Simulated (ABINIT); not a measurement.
# ZrO2 (Fm-3m): least direct gap against volume

The cell of ZrO2 (Fm-3m) is scaled evenly and the response computed anew at each volume, on one mesh. The atoms keep their fractional positions.

Symmetry: Fm-3m, No. 225, cubic system. The conventional cell has a = 5.070 Å, b = 5.070 Å, c = 5.070 Å, α = 90.00°, β = 90.00°, γ = 90.00°. Around Zr on site a lie 8 O at 2.20 Å. O on site c is surrounded by 4 Zr at 2.20 Å.

Method: ABINIT 10.8.3, LDA, independent particles, k-mesh 11×11×11, Lorentzian half width 0.04 eV.

Launch of the response step: `optic optic.abi`. The series took 4.3 min in all, its band step included, on 4 threads of Arm Neoverse V2, with other jobs on the host.

| V/V₀ | V (Å³, primitive cell) | least direct gap (eV) |
| --- | --- | --- |
| 0.94 | 30.63 | 4.016 |
| 0.97 | 31.60 | 3.923 |
| 1.00 | 32.58 | 3.817 |
| 1.03 | 33.56 | 3.709 |
| 1.06 | 34.54 | ? |

For small changes the quantity should be close to linear in ln V.

Working, on the rows shown:

| x = ln(V/V₀) | y = least direct gap |
| --- | --- |
| -0.0618754 | 4.016 |
| -0.0304592 | 3.923 |
| 0 | 3.817 |
| 0.0295588 | 3.709 |

Means: x̄ = -0.015694, ȳ = 3.8662. Σ(x − x̄)(y − ȳ) = -0.01564, Σ(x − x̄)² = 0.004645. Slope = -0.01564 / 0.004645 = -3.368; intercept = ȳ − slope · x̄ = 3.8134. The line misses the rows shown by at most 0.007 eV.

Predict the last column of the withheld row from the fit.

At x = 0.058269 the line gives y = 3.6172 eV. The run gave 3.606 eV, so the extrapolation is off by 0.011 eV, 3 % of the range in the table.

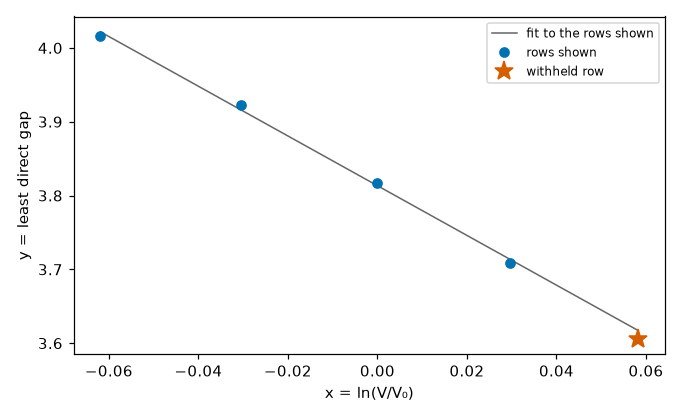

Between the rows on either side of x = 0 the slope is (3.709 − 3.923) / (0.029559 − (-0.030459)) = -3.566. That is a volume deformation potential of -3.6 eV: the least direct gap on this mesh widens by 36 meV for each per cent of compression. The cell comes from an older database entry, whose edges can be off by a per cent or so. LDA gaps are as a rule too small. Spin-orbit coupling is left out.
